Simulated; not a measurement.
**Run report: Si3H6O2, single-point calculation**

The run: single-point calculation of Si3H6O2, multiplicity 3. Method and program: UKS r2SCAN/aug-cc-pVDZ.

Some settings of this run were made unusual or wrong on purpose. The geometry comes from this level: PBE0-D4/def2-TZVP.

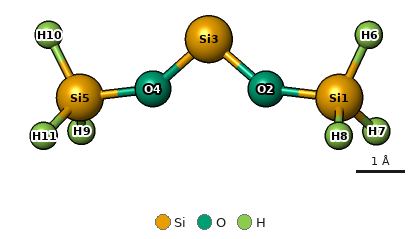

*The structure as given in the input (ball-and-stick view, seen at a tilt; atoms are numbered from 1 in the order of the input).*

Bond lengths as drawn: H–Si 1.48 to 1.49 Å and O–Si 1.64 Å.

Input
```yaml
crystal:
  periodic: [false, false, false]
  atoms:
    - {symbol: Si, position_ang: [-2.783551, 0.530439, -0.561317]}
    - {symbol: O, position_ang: [-1.219419, 0.270728, -0.130153]}
    - {symbol: Si, position_ang: [-0.087780, 0.376999, 1.052209]}
    - {symbol: O, position_ang: [1.219599, -0.229711, 0.269557]}
    - {symbol: Si, position_ang: [2.814102, -0.617017, 0.355651]}
    - {symbol: H, position_ang: [-3.548745, 1.109784, 0.573717]}
    - {symbol: H, position_ang: [-3.392566, -0.762901, -0.956835]}
    - {symbol: H, position_ang: [-2.814746, 1.471168, -1.707672]}
    - {symbol: H, position_ang: [2.969639, -2.068237, 0.091363]}
    - {symbol: H, position_ang: [3.356518, -0.299649, 1.702695]}
    - {symbol: H, position_ang: [3.552249, 0.161496, -0.668613]}
basis:
  gaussian: {orbitals: aug-cc-pVDZ, final_grid: {core_spheres: 1, valence_spheres: 1, degree: 5}}
magnetization: {spin_polarized: true, initial_magnetization: 2}
hamiltonian: {xc: {name: r2SCAN}}
```

Hardware: 4 threads of Intel Xeon, 15 GiB of memory available, shared host.

Launch command:
```bash
dft run in.yaml --threads 4 --pin off --events-out ev --progress --plain --max-ram 10444MiB
```

Log
```
Functional definition: r2SCAN
  name "r2SCAN"
  cite "Furness, Kaplan, Ning, Perdew & Sun, J. Phys. Chem. Lett. 11, 8208 (2020) doi:10.1021/acs.jpclett.0c02405"
  cite "Furness, Kaplan, Ning, Perdew & Sun, J. Phys. Chem. Lett. 11, 9248 (2020) doi:10.1021/acs.jpclett.0c03077"
  parent r2scan
  parameter k0 = 0.174
  parameter k1 = 0.065
  parameter a1 = 4.9479
  exchange = r2scan_x(k0 = k0, k1 = k1, a1 = a1)
  correlation = r2scan_c
1711 factors; their error is unknown
mean field evaluation 1: about -27808.7926 eV, gradient 5.7e1 eV
mean field evaluation 2: about -27724.2777 eV, gradient 1.4e2 eV
mean field evaluation 4: about -27820.7432 eV, gradient 4.2e0 eV
mean field evaluation 8: about -27778.1158 eV, gradient 2.4e1 eV
mean field evaluation 16: about -27781.1521 eV, gradient 3.2e-2 eV
mean field -27781.15215416 eV, -1020.9385109241 hartree, gradient 4.9e-5 eV, S^2 2.023569; 0 other end points of the search recorded, 0 dependent functions left out
reference -27781.15244968 eV, -1020.9385217842 hartree; 33, 31 occupied and 148, 150 virtual orbitals, 1711 factors
Total energy: -27781.15244968 eV, -1020.9385217842 hartree
```

Outcome

- outcome: converged
- total energy: −27781.1524 eV
- ⟨S²⟩: 2.024
- SCF solution under orbital rotations: stable
- wall time: 3.7 s (CPU time 13 s)
- peak memory: 0.55 GiB

Diagnosis

The input was spoiled on purpose: grid. The run converged all the same; its numbers are those of the faulty input and shouldn't be used.
